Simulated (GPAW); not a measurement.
# WO3 (P4/nmm): G0W0 on several meshes in GPAW

Aim: the GW shift of WO3 (P4/nmm) against the k mesh.

Method: LDA and many-body steps on it, plane waves, in GPAW 26.7.0.

The database entry behind the starting cell lists a temperature of 1200 K, so it need not match the best structure at ambient conditions.

### Step 1. Starting point

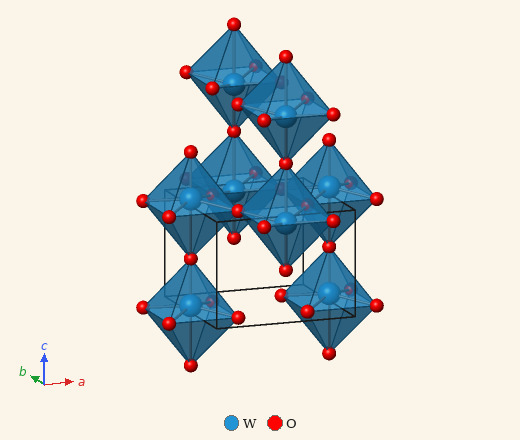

The cell as given, slightly off an axis (tungsten blue, oxygen red). 1×1×2 cells are drawn. Some periodic images of atoms are drawn too.

As a file:

```
W O
1.0
     5.30310    0.00000    0.00000
     0.00000    5.30310    0.00000
     0.00000    0.00000    3.93480
W O
2 6
Direct
  0.50000 0.00000 0.93360
  0.00000 0.50000 0.06640
  0.25000 0.75000 0.00000
  0.75000 0.75000 0.00000
  0.75000 0.25000 0.00000
  0.25000 0.25000 0.00000
  0.50000 0.00000 0.49400
  0.00000 0.50000 0.50600
```

The cell and positions come from the Crystallography Open Database and are kept as given unless a step says otherwise. Spin-orbit coupling is left out unless a step names it.

### Step 2. Empty states on the mesh, 2×2×4 mesh, 382 bands

This step: GPAW 26.7.0; DFT, LDA, plane waves, PAW.

The sums over transitions need many empty states on a uniform mesh; this step solves for them.

File run.py:

```python
import json
import numpy as np
from gpaw.mpi import world
from gpaw import GPAW

calc = GPAW('gs.gpw').fixed_density(kpts={'size': (2, 2, 4), 'gamma': True},
    parallel={'domain': 1, 'band': 1},
    txt='nscf.txt')
calc.diagonalize_full_hamiltonian(nbands=382)
calc.write('full.gpw', mode='all')
res = {}
kpts = calc.get_ibz_k_points()
res['kpts'] = kpts
res['eigenvalues'] = [calc.get_eigenvalues(kpt=k) for k in range(len(kpts))]
res['n_electrons'] = calc.get_number_of_electrons()

if world.rank == 0:
    with open('result.json', 'w') as f:
        json.dump(res, f, default=lambda x: x.tolist())
```

Command:

```sh
$ mpirun -n 4 gpaw python run.py
```

Numbers of over 12 decimals in the logs are rounded to 6 here.

What it wrote:

```text
Diagonalizing LCAO Hamiltonian
Converting LCAO to pw mode
convergence criteria:
- Maximum integral of absolute [eigenst]ate change: 4e-08 eV^2 / valence electron
maximum number of iterations: 100

SCF iterations
|iter     |     time |      energy | eigst |  dens |
|iter:   1|  |             | +0.46 |       |
|iter:   2|  |             | -0.90 |       |
|iter:   3|  |             | -1.80 |       |
[...]
|iter:  21|  |             | -7.01 |       |
|iter:  22|  |             | -7.17 |       |
|iter:  23|  |             | -7.74c|       |
SCF steps: 23
  __  _  _
 | _ |_)|_||  |
 |__||  | ||/\| - 26.7.0

Input parameters:
  mode=PW(ecut=600.0),
  convergence={'density': 1e-06, 'bands': -3},
  gpts=array([30, 30, 24]),
  kpts=MonkhorstPack(size=(2, 2, 4), gamma=True),
  maxiter=100,
  nbands=42,
  occupations=Occupations(name='fermi-dirac', width=0.001, fixmagmom=False),
  parallel={'domain': 1, 'band': 1},
  xc=XC(name='LDA')
Matrix size: 3704x3704
# Writing to full.gpw (mode='all')
  [... matrices ...]

timing:  # [seconds]
  Total: 108.632  # ━━━━━━━━━━━━━━━━━━━━━━━━━━━━━━━━━━━━━━━━━━━━━━━━━━━━━━━━━
```

Elapsed: 2 min, on 4 MPI ranks of Arm Neoverse V2, shared host; peak memory 5.2 GiB; 8.1 min of CPU time.

Numbers from this step:

- gap: 0.4828 eV
- k of the valence top: 0, 0, 0.5
- k of the conduction bottom: 0, 0, 0
- least direct gap: 0.4948 eV
- k points computed: 9
- lowest point of the top converged band, above the valence top: 118.1640 eV

On this mesh the gap is 0.483 eV.

### Step 3. 2×2×4

G0W0 replaces the xc potential by the self-energy, built once from these orbitals. Only a window of levels is corrected, while the sums run over the empty bands that the input names.

This step: G0W0 on LDA, plane waves, PAW.

File run.py:

```python
import json
import numpy as np
from gpaw.mpi import world
from gpaw.response.g0w0 import G0W0

gw = G0W0('full.gpw',
    filename='gw',
    kpts=[0, 2],
    bands=(30, 34),
    ecut=78,
    nbands=173,
    integrate_gamma='WS',
    ppa=True)
gw.calculate()
res = {mode: {k: v for k, v in r.items() if k != 'sigma_eskwn'}
       for mode, r in gw.all_results.items()}

if world.rank == 0:
    with open('result.json', 'w') as f:
        json.dump(res, f, default=lambda x: x.tolist())
```

Command:

```sh
$ mpirun -n 4 gpaw python run.py
```

What it wrote:

```text
Using integrator: PointIntegrator
FrequencyGridDescriptor(from 0.000+0.000j to 0.000+27.211j eV, 2 points)
Nonperiodic BCs:  [False False False]
Using integrator: PointIntegrator
FrequencyGridDescriptor(from 0.000+0.000j to 0.000+27.211j eV, 2 points)
Nonperiodic BCs:  [False False False]
  ___  _ _ _
 |   || | | |
 | | || | | |
 |__ ||_____|
 |___|

BZ k-points: Symmetries present (total): 8

  [... matrices ...]
16 k-points: 2 x 2 x 4 Monkhorst-Pack grid + [1/4,1/4,1/8]
9 k-points in the irreducible part of the Brillouin zone
       k-points in crystal coordinates                weights
   0:     0.00000000    0.00000000    0.00000000          1/16
   1:     0.00000000    0.00000000    0.25000000          2/16
   2:     0.00000000    0.00000000    0.50000000          1/16
   3:     0.50000000    0.00000000    0.00000000          2/16
   4:     0.50000000    0.00000000    0.25000000          4/16
   5:     0.50000000    0.00000000    0.50000000          2/16
   6:     0.50000000    0.50000000    0.00000000          1/16
   7:     0.50000000    0.50000000    0.25000000          2/16
   8:     0.50000000    0.50000000    0.50000000          1/16

Distributing spins, k-points and bands (1 x 2 x 4) over 4 processes
Number of blocks: 1

Quasi particle states:
k-points (IBZ indices): [0, 2]
Band range: (30, 34)
  [... matrices ...]
Computational parameters:
Plane wave cut-off: 78 eV
Number of bands: 173
Coulomb cutoff: None
Broadening: 0.1 eV

fxc modes: GW
Kernel: RPA
Using Godby-Needs plasmon-pole approximation:
  Fitting energy: i*E0, E0 = 1.000 Hartree
Summing all q:

Calculating screened Coulomb potential
No Coulomb truncation
FrequencyGridDescriptor(from 0.000+0.000j to 0.000+27.211j eV, 2 points)
Removing empty qpoint cache files...

Calculating chi0 body with:
    Ground state adapter containing:
    Number of spins: 1
    Number of kpoints: 16
    Number of irreducible kpoints: 9
    Number of completely occupied states: 32
    Number of partially occupied states: 32
    Occupied states memory: 10.546875 M / cpu

    Linear response parametrization:
    q_c: [0.0, 0.0, 0.0]
    Number of frequency points: 2
    Planewave cutoff: 78.0
    Number of bands: 173
    Number of planewaves: 161
    Broadening (eta): 1e-06
    comm.size: 4
    kncomm.size: 4
    blockcomm.size: 1

    Memory estimate of potentially large arrays:
        chi0_wGG: 0.791046 M / cpu
Integrating chi0 body.

Symmetries of q_c:
    Direct symmetries (Uq -> q): 8
    Indirect symmetries (TUq -> q): 8
In total 16 allowed symmetries.

  [... matrices ...]
9 groups of equivalent kpoints. 43.75% reduction.

Integral kind: response function
Integrating chi0 head and wings.

Symmetries of q_c:
    Direct symmetries (Uq -> q): 8
    Indirect symmetries (TUq -> q): 8
In total 16 allowed symmetries.

  [... matrices ...]
9 groups of equivalent kpoints. 43.75% reduction.

Integral kind: response function wings

Calculating chi0 body with:
    Ground state adapter containing:
    Number of spins: 1
    Number of kpoints: 16
    Number of irreducible kpoints: 9
    Number of completely occupied states: 32
    Number of partially occupied states: 32
    Occupied states memory: 10.546875 M / cpu

    Linear response parametrization:
[... the further q-points ...]

Results:
f:      Occupation numbers
eps:     KS-eigenvalues [eV]
vxc:     KS vxc [eV]
exx:     Exact exchange [eV]
sigma:   Self-energies [eV]
dsigma:  Self-energy derivatives
Z:       Renormalization factors
qp:      QP-energies [eV]

k-point 0 (0): (0.000, 0.000, 0.000)                GW
band       f     eps     vxc     exx   sigma  dsigma       Z      qp
                                                                   GW
  30   1.000   1.712 -21.137 -26.019   5.005  -0.321   0.757   1.805
  31   1.000   2.892 -21.675 -26.626   5.178  -0.324   0.755   3.063
  32   0.000   3.386 -20.522 -14.987  -3.680  -0.229   0.814   4.896
  33   0.000   4.409 -20.579 -15.528  -3.182  -0.238   0.808   5.919

k-point 1 (2): (0.000, 0.000, 0.500)                GW
band       f     eps     vxc     exx   sigma  dsigma       Z      qp
                                                                   GW
  30   1.000   2.531 -21.526 -26.208   4.918  -0.326   0.754   2.709
  31   1.000   2.904 -21.690 -26.643   5.180  -0.324   0.755   3.075
  32   0.000   3.400 -20.498 -14.952  -3.692  -0.229   0.814   4.909
  33   0.000   6.751 -23.043 -17.274  -3.471  -0.278   0.782   8.548
```

It took 51 s on 4 MPI ranks; peak memory 1.6 GiB; 3.4 min of CPU time.

This step gave:

```
G0W0 gap on the points computed              : 1.821 eV
least direct G0W0 gap on the computed points : 1.833 eV
Z at the valence top                         : 0.7551
Z at the conduction bottom                   : 0.8137
starting gap on the mesh                     : 0.4828 eV
k of the valence top                         : 0, 0, 0.5
k of the conduction bottom                   : 0, 0, 0
```

The gap on the mesh goes from 0.48 eV to 1.82 eV, a correction of +1.34 eV.

### Step 4. Empty states on the mesh, 2×2×2 mesh, 183 bands

This step: DFT, LDA, plane waves, PAW.

File run.py:

```python
import json
import numpy as np
from gpaw.mpi import world
from gpaw import GPAW

calc = GPAW('gs.gpw').fixed_density(kpts={'size': (2, 2, 2), 'gamma': True},
    nbands=213,
    convergence={'bands': 183},
    txt='nscf.txt')
calc.write('full.gpw', mode='all')
res = {}
kpts = calc.get_ibz_k_points()
res['kpts'] = kpts
res['eigenvalues'] = [calc.get_eigenvalues(kpt=k) for k in range(len(kpts))]
res['n_electrons'] = calc.get_number_of_electrons()

if world.rank == 0:
    with open('result.json', 'w') as f:
        json.dump(res, f, default=lambda x: x.tolist())
```

Command:

```sh
$ mpirun -n 4 gpaw python run.py
```

What it wrote:

```text
Diagonalizing LCAO Hamiltonian
Converting LCAO to pw mode
convergence criteria:
- Maximum integral of absolute [eigenst]ate change: 4e-08 eV^2 / valence electron
maximum number of iterations: 100

SCF iterations
|iter     |     time |      energy | eigst |  dens |
|iter:   1|  |             | +4.00 |       |
|iter:   2|  |             | +2.78 |       |
|iter:   3|  |             | +1.64 |       |
[...]
|iter:  11|  |             | -6.42 |       |
|iter:  12|  |             | -6.98 |       |
|iter:  13|  |             | -7.56c|       |
SCF steps: 13
  __  _  _
 | _ |_)|_||  |
 |__||  | ||/\| - 26.7.0

Input parameters:
  mode=PW(ecut=600.0),
  convergence={'bands': 183},
  gpts=array([30, 30, 24]),
  kpts=MonkhorstPack(size=(2, 2, 2), gamma=True),
  maxiter=100,
  nbands=213,
  occupations=Occupations(name='fermi-dirac', width=0.001, fixmagmom=False),
  parallel={},
  xc=XC(name='LDA')
# Writing to full.gpw (mode='all')
  [... matrices ...]

timing:  # [seconds]
  Total: 0.062  # ━━━━━━━━━━━━━━━━━━━━━━━━━━━━━━━━━━━━━━━━━━━━━━━━━━━━━━━━━━━
```

Run time: 34 s. Hardware: 4 MPI ranks; peak memory 0.89 GiB.

This step gave:

```yaml
gap: 0.4828 eV
k_of_the_valence_top: 0, 0, 0.5
k_of_the_conduction_bottom: 0, 0, 0
least_direct_gap: 0.4948 eV
k_points_computed: 6
lowest_point_of_the_top_converged_band_above_the_valence_top: 65.5954 eV
```

On this mesh the gap is 0.483 eV.

### Step 5. 2×2×2

This step: G0W0 on LDA, plane waves, PAW.

File run.py:

```python
import json
import numpy as np
from gpaw.mpi import world
from gpaw.response.g0w0 import G0W0

gw = G0W0('full.gpw',
    filename='gw',
    kpts=[0, 1],
    bands=(30, 34),
    ecut=78,
    nbands=173,
    integrate_gamma='WS',
    ppa=True)
gw.calculate()
res = {mode: {k: v for k, v in r.items() if k != 'sigma_eskwn'}
       for mode, r in gw.all_results.items()}

if world.rank == 0:
    with open('result.json', 'w') as f:
        json.dump(res, f, default=lambda x: x.tolist())
```

Command:

```sh
$ mpirun -n 4 gpaw python run.py
```

What it wrote:

```text
Using integrator: PointIntegrator
FrequencyGridDescriptor(from 0.000+0.000j to 0.000+27.211j eV, 2 points)
Nonperiodic BCs:  [False False False]
Using integrator: PointIntegrator
FrequencyGridDescriptor(from 0.000+0.000j to 0.000+27.211j eV, 2 points)
Nonperiodic BCs:  [False False False]
  ___  _ _ _
 |   || | | |
 | | || | | |
 |__ ||_____|
 |___|

BZ k-points: Symmetries present (total): 8

  [... matrices ...]
8 k-points: 2 x 2 x 2 Monkhorst-Pack grid + [1/4,1/4,1/4]
6 k-points in the irreducible part of the Brillouin zone
       k-points in crystal coordinates                weights
   0:     0.00000000    0.00000000    0.00000000          1/8
   1:     0.00000000    0.00000000    0.50000000          1/8
   2:     0.50000000    0.00000000    0.00000000          2/8
   3:     0.50000000    0.00000000    0.50000000          2/8
   4:     0.50000000    0.50000000    0.00000000          1/8
   5:     0.50000000    0.50000000    0.50000000          1/8

Distributing spins, k-points and bands (1 x 2 x 4) over 4 processes
Number of blocks: 1

Quasi particle states:
k-points (IBZ indices): [0, 1]
Band range: (30, 34)
  [... matrices ...]
Computational parameters:
Plane wave cut-off: 78 eV
Number of bands: 173
Coulomb cutoff: None
Broadening: 0.1 eV

fxc modes: GW
Kernel: RPA
Using Godby-Needs plasmon-pole approximation:
  Fitting energy: i*E0, E0 = 1.000 Hartree
Summing all q:

Calculating screened Coulomb potential
No Coulomb truncation
FrequencyGridDescriptor(from 0.000+0.000j to 0.000+27.211j eV, 2 points)
Removing empty qpoint cache files...

Calculating chi0 body with:
    Ground state adapter containing:
    Number of spins: 1
    Number of kpoints: 8
    Number of irreducible kpoints: 6
    Number of completely occupied states: 32
[...]
Number of frequency points: 2
    Planewave cutoff: 78.0
    Number of bands: 173
    Number of planewaves: 161
    Broadening (eta): 1e-06
    comm.size: 4
    kncomm.size: 4
    blockcomm.size: 1

    Memory estimate of potentially large arrays:
        chi0_wGG: 0.791046 M / cpu
Integrating chi0 body.

Symmetries of q_c:
    Direct symmetries (Uq -> q): 8
    Indirect symmetries (TUq -> q): 8
In total 16 allowed symmetries.

  [... matrices ...]
6 groups of equivalent kpoints. 25.0% reduction.

Integral kind: response function
Integrating chi0 head and wings.

Symmetries of q_c:
    Direct symmetries (Uq -> q): 8
    Indirect symmetries (TUq -> q): 8
In total 16 allowed symmetries.

  [... matrices ...]
6 groups of equivalent kpoints. 25.0% reduction.

Integral kind: response function wings

Calculating chi0 body with:
    Ground state adapter containing:
    Number of spins: 1
    Number of kpoints: 8
    Number of irreducible kpoints: 6
    Number of completely occupied states: 32
    Number of partially occupied states: 32
    Occupied states memory: 10.546875 M / cpu

    Linear response parametrization:
[... the further q-points ...]

Results:
f:      Occupation numbers
eps:     KS-eigenvalues [eV]
vxc:     KS vxc [eV]
exx:     Exact exchange [eV]
sigma:   Self-energies [eV]
dsigma:  Self-energy derivatives
Z:       Renormalization factors
qp:      QP-energies [eV]

k-point 0 (0): (0.000, 0.000, 0.000)                GW
band       f     eps     vxc     exx   sigma  dsigma       Z      qp
                                                                   GW
  30   1.000   1.712 -21.137 -26.017   5.048  -0.315   0.760   1.840
  31   1.000   2.892 -21.675 -26.621   5.220  -0.328   0.753   3.098
  32   0.000   3.386 -20.522 -14.982  -3.712  -0.228   0.814   4.875
[...]
k-point 1 (1): (0.000, 0.000, 0.500)                GW
band       f     eps     vxc     exx   sigma  dsigma       Z      qp
                                                                   GW
[...]
32   0.000   3.400 -20.498 -14.947  -3.724  -0.228   0.814   4.887
  33   0.000   6.751 -23.043 -17.313  -3.440  -0.267   0.789   8.558
```

Wall time 25 s (4 MPI ranks); peak memory 1.4 GiB.

This step gave:

```yaml
g0w0_gap_on_the_points_computed: 1.765 eV
least_direct_g0w0_gap_on_the_computed_points: 1.777 eV
z_at_the_valence_top: 0.7533
z_at_the_conduction_bottom: 0.8142
starting_gap_on_the_mesh: 0.4828 eV
k_of_the_valence_top: 0, 0, 0.5
k_of_the_conduction_bottom: 0, 0, 0
```

Against G0W0 in GPAW (2×2×4 mesh, 173 bands, screening to 78 eV, Godby-Needs plasmon pole), the gap moves by −0.056 eV.

### Step 6. The runs together

Times are wall times on 4 MPI ranks of Arm Neoverse V2, shared host, good to a factor of about two.

```csv
run,mesh,bands,screening cutoff (eV),DFT gap (eV),gap on the mesh (eV),direct (eV),time
2×2×4,2×2×4,173,78,0.483,1.821,1.833,51 s
2×2×2,2×2×2,173,78,0.483,1.765,1.777,25 s
```

### Step 7. Summary of results

```json
{"2×2×4": "1.821 eV", "2×2×2": "1.765 eV", "known limits": "not at the basis limit; no spin-orbit coupling; coarse k mesh"}
```

2×2×2: −0.056 eV against 2×2×4. Bands and cutoff are finite, so the gap is not at the basis limit. The miss can reach some tenths of an eV and take either sign; the mesh is an error of its own. These stock PAW sets were not made for GW; the filled d or f shell of W lies in the frozen core, which bears on start and correction. In the G0W0 runs levels were corrected at 2 k points alone, so a gap called «on the mesh» is the least over those, and an edge elsewhere would be missed. The 2×2×4 mesh is coarse for this cell, which bears on the long-range parts of exchange and screening. Mesh or cutoff lie under what a gap needs, so these runs test behaviour and cost; their gaps are not to be quoted. The many-body steps are scalar-relativistic: spin-orbit coupling is not in them.

[Paths, hosts, dates, memory and timing lines, banners, echoed tables and standing remarks are left out of the program output.]

[Logs are printed without paths, hosts, clocks, repeated set-up lines and the standing remarks that a program may print on its own settings, such as how far it seeks lower states.]

[Runs of the session that timed out or met a known fault of the program may be left out.]

[Hosts, paths, dates, database ids (printed as entryN), source tags and the programs' standing remarks are cut or masked in the printed files.]
